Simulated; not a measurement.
# H_Al in AlH3 (R-3c): charge-transition levels and formation energies

Aim: at which Fermi levels does H_Al in AlH3 (R-3c) change its charge? The model is a cell of 64 host atoms with 1 Al taken out and 1 H put in.

Main program and level: unnamed code; place-levels on r2SCAN runs: charge-transition levels and formation energies with image-charge correction and potential alignment at the atomic sites.

In doubt: warnings of the run leave room for a lower electronic state (in some of the runs), so energies may not be the lowest and differences between runs may mislead.

**1. Starting point**

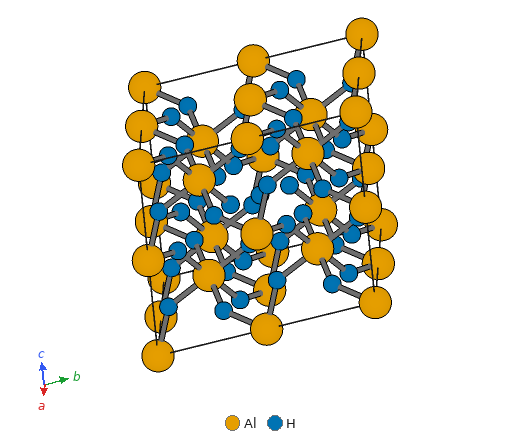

The starting structure, seen slightly off an axis (aluminium orange, hydrogen blue). Bonds to atoms that aren't drawn are left out. Some periodic images of atoms are drawn too.

The cell holds 64 atoms: 15 Al and 49 H. Its edges and angles: a = 9.364 Å, b = 9.364 Å, c = 9.364 Å, α = 56.5°, β = 56.5°, γ = 56.5°. It derives from AlH3 (space group R-3c). Nearest the centre at fractional (0.500, 0.500, 0.500): H58 at 0.00 Å, H23 at 1.71 Å, H43 at 1.71 Å, H13 at 1.71 Å, H38 at 1.71 Å, H28 at 1.71 Å, H56 at 1.71 Å, H39 at 3.20 Å.

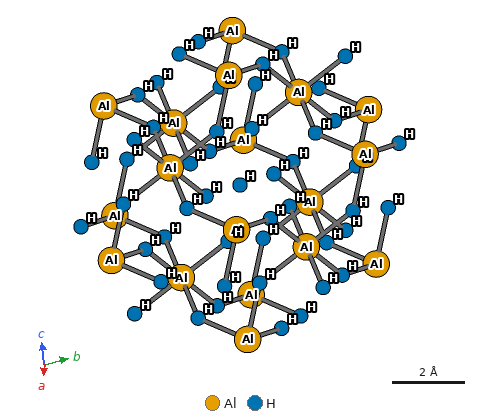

The atoms within 5 Å of the centre.

Structure file:

```xyz
64
Lattice="4.4328 2.5593 7.8409 -4.4328 2.5593 7.8409 0.0000 -5.1186 7.8409" Properties=species:S:1:pos:R:3 pbc="T T T"
Al    0.0000    0.0000    5.8806
Al    0.0000    0.0000    0.0000
H    -0.8260    1.1286    4.9005
H     1.3904    0.1510    4.9005
H     0.5644    1.2796    6.8608
H    -1.3904   -0.1510    6.8608
H     0.8260   -1.1286    6.8608
H    -0.5644   -1.2796    4.9005
Al    0.0000   -2.5593    9.8011
Al    0.0000   -2.5593    3.9204
H    -0.8260   -1.4307    8.8210
H     1.3904   -2.4083    8.8210
H     0.5644   -1.2796   10.7812
H    -1.3904   -2.7103   10.7812
H     0.8260   -3.6879   10.7812
H    -0.5644   -3.8389    8.8210
Al   -2.2164    1.2796    9.8011
Al   -2.2164    1.2796    3.9204
H    -3.0424    2.4083    8.8210
H    -0.8260    1.4307    8.8210
H    -1.6520    2.5593   10.7812
H    -3.6068    1.1286   10.7812
H    -1.3904    0.1510   10.7812
H    -2.7808    0.0000    8.8210
Al   -2.2164   -1.2796   13.7215
Al   -2.2164   -1.2796    7.8409
H    -3.0424   -0.1510   12.7414
H    -0.8260   -1.1286   12.7414
H    -1.6520    0.0000   14.7016
H    -3.6068   -1.4307   14.7016
H    -1.3904   -2.4083   14.7016
H    -2.7808   -2.5593   12.7414
Al    2.2164    1.2796    9.8011
Al    2.2164    1.2796    3.9204
H     1.3904    2.4083    8.8210
H     3.6068    1.4307    8.8210
H     2.7808    2.5593   10.7812
H     0.8260    1.1286   10.7812
H     3.0424    0.1510   10.7812
H     1.6520    0.0000    8.8210
Al    2.2164   -1.2796   13.7215
Al    2.2164   -1.2796    7.8409
H     1.3904   -0.1510   12.7414
H     3.6068   -1.1286   12.7414
H     2.7808    0.0000   14.7016
H     0.8260   -1.4307   14.7016
H     3.0424   -2.4083   14.7016
H     1.6520   -2.5593   12.7414
Al    0.0000    2.5593   13.7215
Al    0.0000    2.5593    7.8409
H    -0.8260    3.6879   12.7414
H     1.3904    2.7103   12.7414
H     0.5644    3.8389   14.7016
H    -1.3904    2.4083   14.7016
H     0.8260    1.4307   14.7016
H    -0.5644    1.2796   12.7414
Al    0.0000    0.0000   17.6419
H     0.0000    0.0000   11.7613
H    -0.8260    1.1286   16.6618
H     1.3904    0.1510   16.6618
H     0.5644    1.2796   18.6220
H    -1.3904   -0.1510   18.6220
H     0.8260   -1.1286   18.6220
H    -0.5644   -1.2796   16.6618
```

Known beforehand: the electronic dielectric constant, (4.62, 4.62, 4.82), and the static one, (11.29, 11.29, 13.67), computed on the host (DFPT, PBEsol, on the r2SCAN cell), and a cell off the functional's own equilibrium shifts the ionic part.

The cell's shortest repeat is 8.9 Å.

**2. The runs of each charge state**

Levels follow from differences of total energies between charge states, each relaxed by itself.

Each atom starts 0.05 Å or so off its site in a random direction: a symmetric start keeps its symmetry, and would miss off-centre moves and Jahn–Teller distortions. Forces are taken at the zone centre alone. The cell holds 1 electron more than the neutral one, with a uniform background that keeps it neutral on the whole. The electron count is odd, so at least one spin is unpaired; this run locks the moment at 1 μB.

The sampling was tested on the host first: at the k-points planned (1x1x1 Gamma-centred) its energy lies 0.024 eV an atom from the dense-mesh value, so the final energies take a denser sampling.

One state's input; the others differ in charge, spin, start and seed, and in occupations where the table says so.

Contents of qm1_M1.relax_smeared/input.yaml:

```yaml
crystal:
  lattice:
    - [2.21641367, 1.27964705, 3.92043063]
    - [-2.21641367, 1.27964705, 3.92043063]
    - [0.0, -2.55929405, 3.92043065]
  atoms:
    - { symbol: Al, position: [0.5, 0.5, 0.5] }
    - { symbol: Al, position: [0.0, 0.0, 0.0] }
    - { symbol: H, position: [0.37732822, 0.75, 0.12267178] }
    - { symbol: H, position: [0.75, 0.12267178, 0.37732822] }
    - { symbol: H, position: [0.87732822, 0.62267178, 0.25] }
    - { symbol: H, position: [0.25, 0.87732822, 0.62267178] }
    - { symbol: H, position: [0.62267178, 0.25, 0.87732822] }
    - { symbol: H, position: [0.12267178, 0.37732822, 0.75] }
  supercell: [2, 2, 2]
  defects: [{ substitution: { at: 57, symbol: H } }]
total_charge: -1
basis:
  ecutwfc: 500
  xc_grid: 2
hamiltonian:
  xc: r2scan
kpoints:
  mp_grid: { grid: [1, 1, 1] }
magnetization:
  spin_polarized: true
  initial_magnetization: 1
  spin_locking: { lock_magnetization: hard }
scf:
  occupations: { method: fermi_dirac, width: 0.01 }
  max_iter: 100
output:
  forces: true
  charged_corrections:
    epsilon: [4.62, 4.62, 4.82]
    static_epsilon: [11.29, 11.29, 13.67]
relax:
  f_tol: 0.01
  max_steps: 80
  random_displacement: { amplitude: 0.05, seed: 2588 }
checkpoint:
  write: "../qm1_M1.relax_smeared.run"
  compress: false
  write_wavefunctions: true
  write_every: 100000
```

Started as:

```console
> dft run input.yaml --threads 4 --pin off --max-ram 7536MiB --backend cpu --events-out ev --progress --plain --runs-dir out
```

The relaxed structure is kept and the sampling changed to a 2×2×2 shifted mesh.

The run of this state that the levels use, under r2SCAN:

Contents of qm1_M1.point/input.yaml:

```yaml
crystal:
  checkpoint: "../qm1_M1.relax_smeared.run"
  host: checkpoint
total_charge: -1
basis:
  ecutwfc: 500
  xc_grid: 2
hamiltonian:
  xc: r2scan
kpoints:
  mp_grid: { grid: [2, 2, 2], shift: [0.5, 0.5, 0.5] }
magnetization:
  spin_polarized: true
  initial_magnetization: 1
  spin_locking: { lock_magnetization: hard }
scf:
  occupations: { method: fermi_dirac, width: 0.01 }
  max_iter: 100
output:
  forces: true
  eigenvalues: true
  charged_corrections:
    epsilon: [4.62, 4.62, 4.82]
    static_epsilon: [11.29, 11.29, 13.67]
    defect_position: [0.5, 0.5, 0.5]
  eigenstates: { localisation: true }
  populations: true
  efg: {}
  band_densities: [{ bands: [v1, v1] }, { bands: [c1, c1] }]
  write_density: true
  write_potential: true
  volumetric_format: npy
  elf: true
checkpoint:
  read: "../qm1_M1.relax_smeared.run"
  write: "../qm1_M1.point.run"
  compress: false
  write_wavefunctions: false
  write_every: 100000
```

Relaxations under r2SCAN at the zone centre alone; times on 4 threads of Arm Neoverse V2, shared host:

| charge | moment (μB) | occupations | outcome | steps | largest displacement against the far atoms (Å) | time |
| --- | --- | --- | --- | --- | --- | --- |
| −1 | 1 | fermi-dirac | converged | 22 | 1.42 | 3.4 min |
| +1 | 1 | fermi-dirac | converged | 32 | 2.37 | 6.3 min |

Single points under r2SCAN at a 2×2×2 shifted mesh; times on 4 threads of Arm Neoverse V2, shared host:

| charge | moment (μB) | occupations | outcome | time |
| --- | --- | --- | --- | --- |
| −1 | 1 | fermi-dirac | converged | 62 s |
| +1 | 1 | fermi-dirac | converged | 65 s |

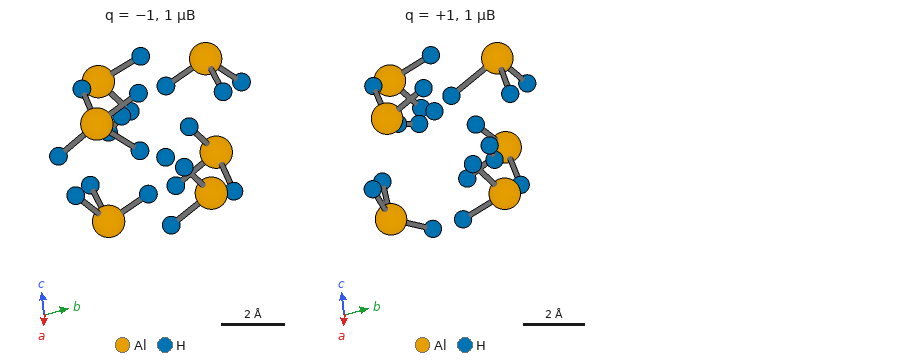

The structures near the centre after relaxation with r2SCAN, by charge.

Distances (Å) from H58 to the nearest atoms after relaxation with r2SCAN:

| charge | moment (μB) | 1. | 2. | 3. | 4. | 5. | 6. |
| --- | --- | --- | --- | --- | --- | --- | --- |
| −1 | 1 | H 0.76 | H 2.02 | Al 2.13 | H 2.28 | H 2.34 | H 2.36 |
| +1 | 1 | H 0.76 | H 2.06 | Al 2.09 | H 2.25 | H 2.26 | H 2.49 |

**3. Levels against the band edges, r2SCAN**

A charged cell interacts with its images and the background, and its potential has another zero than the host's. place-levels removes the first by a point-charge model, screened by the static dielectric constant since the ions have relaxed around the charge, and the second by comparing potentials at atoms far from the defect.

The host is a run of the defect-free crystal in the same cutoffs, grids and k-points, so that basis and sampling errors cancel in part in the differences. The host is run in a cell of 8 atoms on a matching mesh. Its band edges are searched through the zone by a band path, so the gap is smaller than, or equal to, that on the mesh. Chemical potentials are energies per atom of Al (fcc) and H (H2 molecule), run with the same functional and cutoff.

Contents of levels.point.yaml:

```yaml
host:
  run: host.point.run
states: [qm1_M1.point.run, qp1_M1.point.run]
geometry_from:
  qm1_M1.point.run: qm1_M1.relax_smeared.run
  qp1_M1.point.run: qp1_M1.relax_smeared.run
  host.point.run: host.relax.run
chemical_potentials:
  Al:
    energy: -540.416008
    dataset: <sha256 of the dataset>
  H:
    energy: -15.945667
    dataset: "<sha256 of the dataset>"
epsilon: [4.62, 4.62, 4.82]
static_epsilon: [11.29, 11.29, 13.67]
vertical:
  - { from: qm1_M1.point.run, to: qm1_M1.point_neutral.run }
  - { from: qp1_M1.point.run, to: qp1_M1.point_neutral.run }
```

Started as:

```console
> dft place-levels levels.point.yaml -- --threads 4 --pin off --max-ram 7536MiB
```

Numbers of over 12 decimals in the logs are rounded to 6 here.

What it wrote:

```text
[... repeated set-up lines and file paths are left out, and long positions are rounded to six places ...]
(+1/-1) 2.690 eV above the valence edge, 0.349 eV under the conduction edge
formation energy of charge +1: +1.853 eV with the Fermi level at the valence edge
formation energy of charge -1: +7.234 eV with the Fermi level at the valence edge
vertical -1 to 0: no energy, since no alignment is typed
  the change from vertical[0].from (qm1_M1.point.run) to vertical[0].to (qm1_M1.point_neutral.run): by its potential at epsilon [4.62, 4.62, 4.82] it stands at 0.693 0.529 0.464, with an rms radius of about 1.9 Å (0.6 1.4 1.2 Å across the planes of the cell's [...]
vertical +1 to 0: no energy, since no alignment is typed
  the change from vertical[1].from (qp1_M1.point.run) to vertical[1].to (qp1_M1.point_neutral.run): by its spins about the atoms it stands at 0.510 0.480 0.711, with an rms radius of about 2.8 Å (1.7 1.8 1.3 Å across the planes of the cell's vectors); [...]
  edges by r2scan, gap 3.039 eV; the host is sampled to repeats of 17.73 Å
  the defect's cells are sampled to repeats of 17.73 Å, like sampling
  charge +1: -8890.8331 eV with its correction of -0.070 eV, at epsilon [11.29, 11.29, 13.67], aligned at sites: -0.2826 eV, mean over 9 atomic sites at or beyond 4.43 Å from the defect at [0.5000, 0.5000, 0.5000], with +0.000000 for the charge's moments and [...]
  charge -1: -8883.7530 eV with its correction of +0.523 eV, at epsilon [11.29, 11.29, 13.67], aligned at sites: -0.3100 eV, mean over 9 atomic sites at or beyond 4.43 Å from the defect at [0.5000, 0.5000, 0.5000], with +0.000000 for the charge's moments and [...]
  of states[1] (qp1_M1.point.run): it parts from the run at its places by a charge that spreads by about 1.8 Å along one vector (1.3 Å or more is wide), by the spins about the atoms, where the cell does not tell a trapped carrier from a band state. [...]
  of states[0] (qm1_M1.point.run): it parts from the run at its places by a charge that spreads by about 1.4 Å along one vector (1.3 Å or more is wide), by its potential at epsilon [4.62, 4.62, 4.82], taken for that of held ions (one typed too small widens [...]
  of vertical[0].from (qm1_M1.point.run): its displacements don't fall off away from the defect: farther atoms stand 0.035 Å off the host's places. [...]
  of vertical[0].to (qm1_M1.point_neutral.run): its displacements don't fall off away from the defect: farther atoms stand 0.035 Å off the host's places. [...]
  of vertical[1].from (qp1_M1.point.run): its displacements don't fall off away from the defect: farther atoms stand 0.059 Å off the host's places. [...]
  of vertical[1].to (qp1_M1.point_neutral.run): its displacements don't fall off away from the defect: farther atoms stand 0.059 Å off the host's places. [...]
```

Run time: 0.23 s. Hardware: 4 threads of Arm Neoverse V2, shared host.

Levels between the charges placed, in eV above the valence top:

|  | gap (eV) | (+1/−1) |
| --- | --- | --- |
| r2SCAN | 3.04 | 2.69 |

Corrections by state:

| charge | moment (μB) | image terms and alignment (eV) | band filling (eV) | ε used | over the lowest of its charge, as the program ranks them, band filling apart (eV) |
| --- | --- | --- | --- | --- | --- |
| +1 | 1.0 | -0.070 | - | principal values (11.29, 11.29, 13.67) | 0.000 |
| −1 | 1.0 | 0.523 | - | principal values (11.29, 11.29, 13.67) | 0.000 |

The charged structures listed were also run neutral, and place-levels reads from each pair, by the potential or the spins, how wide the charge is by which they differ; that can be the carrier of either run.

| charge | rms radius (Å) | spread where it is widest against the cell (Å) | wide from (Å) | reading |
| --- | --- | --- | --- | --- |
| +1 | 2.8 | 1.78 | 1.26 | wide |
| −1 | 1.9 | 1.37 | 1.26 | wide |

The neutral runs of these pairs need not share the spin of the lowest neutral state, and very wide values only mean spread over the cell.

From the program's caveats on the states, each cut to its opening words:

- charge +1 (1 μB): it parts from the run at its places by a charge that spreads by about 1.8 Å along one vector (1.3 Å or more is wide), by the spins about the atoms, where the [...]
- charge +1 (1 μB): the host's ions (past the first shell or, of a walk that freed a part, those that it held) aren't shown at rest: they stand up to 0.482 Å off their sites, 1.30 [...]
- charge +1 (1 μB): its sublattices stand up to 0.0294 Å off the host's, which by the two runs' forces adds about +0.02 eV to its energy against the host's, and moves the band [...]
- charge +1 (1 μB): its displacements don't fall off away from the defect: farther atoms stand 0.059 Å off the host's places
- charge +1 (1 μB), −1 (1 μB): flagged: stability check not made
- charge −1 (1 μB): it parts from the run at its places by a charge that spreads by about 1.4 Å along one vector (1.3 Å or more is wide), by its potential at epsilon [4.62, 4.62, [...]
- charge −1 (1 μB): the host's ions (past the first shell or, of a walk that freed a part, those that it held) aren't shown at rest: they stand up to 0.185 Å off their sites, 0.54 [...]
- charge −1 (1 μB): its sublattices stand up to 0.0286 Å off the host's, which by the two runs' forces adds about +0.02 eV to its energy against the host's, and moves the band [...]
- charge −1 (1 μB): its displacements don't fall off away from the defect: farther atoms stand 0.035 Å off the host's places

The host's formation energy from the elements is -0.067 eV per atom; it sets how far the chemical potentials can move.

Limit set by the element alone; other compounds of these elements are not counted. Chemical potentials from the elements' reference states: Al 0.00 eV, H -0.09 eV. Formation energies (Al-rich), with the Fermi level at the valence top and at the conduction bottom (gap 3.04 eV):

| charge | at valence top (eV) | at conduction bottom (eV) | correction included (eV) |
| --- | --- | --- | --- |
| +1 | 1.94 | 4.98 | -0.07 |
| −1 | 7.32 | 4.28 | 0.52 |

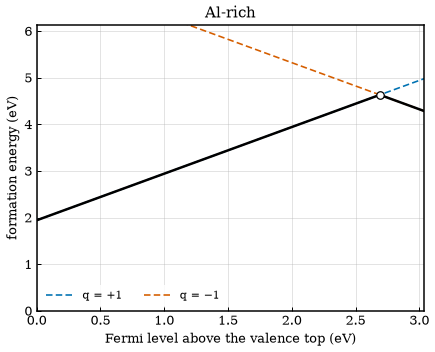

Formation energy against Fermi level; the thick line follows the lowest charge state and circles mark the transition levels.

Limit set by the element alone; other compounds of these elements are not counted. Chemical potentials from the elements' reference states: H 0.00 eV, Al -0.27 eV. Formation energy by charge state (H-rich; gap 3.04 eV):

| charge | at valence top (eV) | at conduction bottom (eV) | correction included (eV) |
| --- | --- | --- | --- |
| +1 | 1.59 | 4.63 | -0.07 |
| −1 | 6.97 | 3.93 | 0.52 |

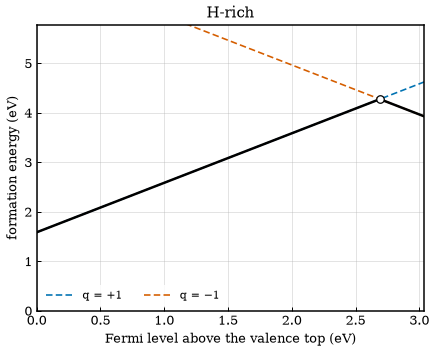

Formation energy against Fermi level; the thick line follows the lowest charge state and circles mark the transition levels.

Charge transition levels, in eV, zero at the valence-band top of the host:

|  | conduction bottom | valence top |
| --- | --- | --- |
| H_Al | 3.04 | 0.00 |

|  | level | energy (eV) |
| --- | --- | --- |
| H_Al | (+1/−1) | 2.69 |

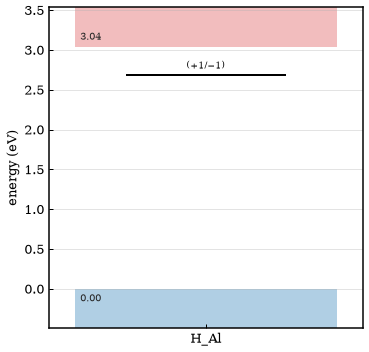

Charge transition levels. Shaded: valence and conduction bands.

**4. Effect of the sampling**

The relaxations' own energies give the levels at their sampling, for comparison.

Contents of levels.relax_mesh.yaml:

```yaml
host:
  run: host.relax.run
states: [qm1_M1.relax_smeared.run, qp1_M1.relax_smeared.run]
chemical_potentials:
  Al:
    energy: -540.416008
    dataset: <sha256 of the dataset>
  H:
    energy: -15.945667
    dataset: "<sha256 of the dataset>"
```

Started as:

```console
> dft place-levels levels.relax_mesh.yaml -- --threads 4 --pin off --max-ram 7536MiB
```

What it wrote:

```text
(+1/-1) 2.667 eV above the valence edge, 0.353 eV under the conduction edge
formation energy of charge +1: +1.690 eV with the Fermi level at the valence edge
formation energy of charge -1: +7.025 eV with the Fermi level at the valence edge
  edges by r2scan, gap 3.020 eV; the host is sampled to repeats of 8.87 Å
[... the lines on each state left out ...]
```

Run time: 0.07 s. Hardware: 4 threads.

Levels between neighbouring charges, in eV above the valence top:

|  | gap (eV) | (+1/−1) |
| --- | --- | --- |
| the zone centre alone | 3.02 | 2.67 |
| a 2×2×2 shifted mesh | 3.04 | 2.69 |

Going from the zone centre alone to a 2×2×2 shifted mesh moves the levels that carry no band-filling term by up to 0.02 eV and formation energies against the elements by up to 0.21 eV.

**5. Results**

```
gap of the host                                                          : 3.04 eV (r2SCAN)
level (plus 1/minus 1)                                                   : 2.69 eV above the valence top
lowest of the charges placed, just above the valence top (0.02 eV)       : +1
lowest of the charges placed, just below the conduction bottom (0.02 eV) : −1
lowest formation energy at mid-gap of the charges run, Al-rich           : 3.46 eV
lowest formation energy at mid-gap of the charges run, H-rich            : 3.11 eV
```

Of the charges placed (−1 and +1), the lowest changes at 2.69 eV (+1/−1) above the valence top, in a gap of 3.04 eV. Charge 0 is missing from the list. Charges above +1 and below −1 were not placed, so these runs say nothing of levels that involve them. States placed: +1 at 1 μB; −1 at 1 μB. Other spin states or structures, where not listed, weren't placed. At charge −1 and +1 the atom put in ends up to 1.8 Å from its starting place, so the name tells the start alone and the levels can join different sites. Going from the zone centre alone to a 2×2×2 shifted mesh moves the levels that carry no band-filling term by up to 0.02 eV and formation energies against the elements by up to 0.21 eV. What this leaves open: the images are only 8.9 Å apart; r2SCAN makes the gap too small and tends to spread out bound carriers; force components of up to 0.16 eV/Å remain in a run at the final settings.

[Logs are printed without paths, hosts, clocks, repeated set-up lines and the standing remarks that a program may print on its own settings, such as how far it seeks lower states.]

[Hosts, paths, dates, database ids (printed as entryN), source tags and the programs' standing remarks are cut or masked in the printed files.]

[Where a table of states has a column of steps, it counts the stored structures, which are thinned; the runs took as many ionic steps or more.]

[A defect's name tells the site on which it was built; relaxed atoms can leave that site.]

[For some hosts the program warned that the k-mesh of the response run may be too coarse for force constants and the static dielectric constant; such warnings are not shown here.]
